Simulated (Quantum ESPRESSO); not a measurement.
# The K absorption edge of Zn

Zinc (Zn) (space group P6₃/mmc, No. 194); a = 2.670 Å and c = 4.966 Å. The absorbing Zn atom has 12 Zn at 2.67 to 2.92 Å as nearest neighbours. Quantum ESPRESSO's XSpectra gave the spectrum, with PBE and dipole transitions into the empty bands. One of the 14 atoms of the repeated cell carries a core hole, and the excited electron sits in the lowest empty state. The lines are broadened by a Lorentzian of 0.83 eV half width that widens to 1.75 eV at 25 eV.

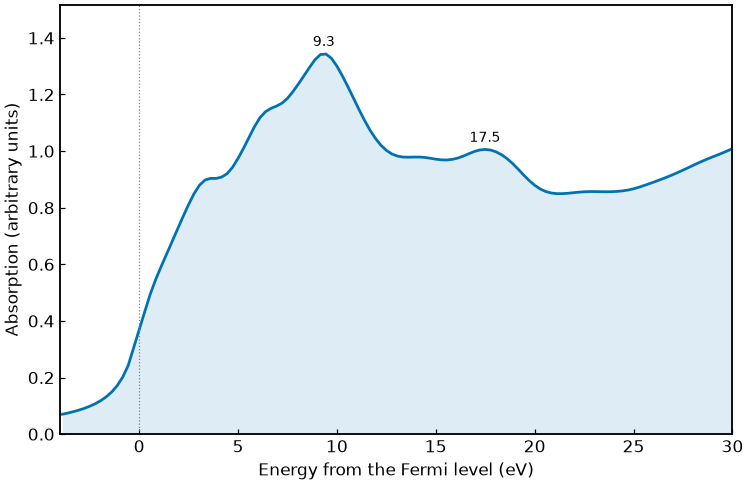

The curve maps the empty p states around the Zn atom, as the electron comes from a 1s level. The curve peaks 9.3 eV above the Fermi level, with another at 17.5 eV (75 % of its height). The cell is small for a core hole: its images are 5.6 Å away.

Values given without a source come from calculations.

Wall times of the underlying runs (PBE, Zn, cutoff 62 Ry), all on 4 MPI ranks of Arm Neoverse V2, shared host:

| program | run | atoms | k-mesh | core hole | wall time |
| --- | --- | --- | --- | --- | --- |
| Quantum ESPRESSO's pw.x | SCF | 2 | 11×11×6 | – | 5.8 s |
| Quantum ESPRESSO's pw.x | SCF | 14 | 5×5×4 | XCH | 8.3 min |
| Quantum ESPRESSO's xspectra.x | absorption spectrum | 14 | 5×5×4 | XCH | 7 min |

Each time is that of one step. Some steps read the files of earlier runs, which need not all be listed here.

[This study's Quantum ESPRESSO runs used version 7.5.]
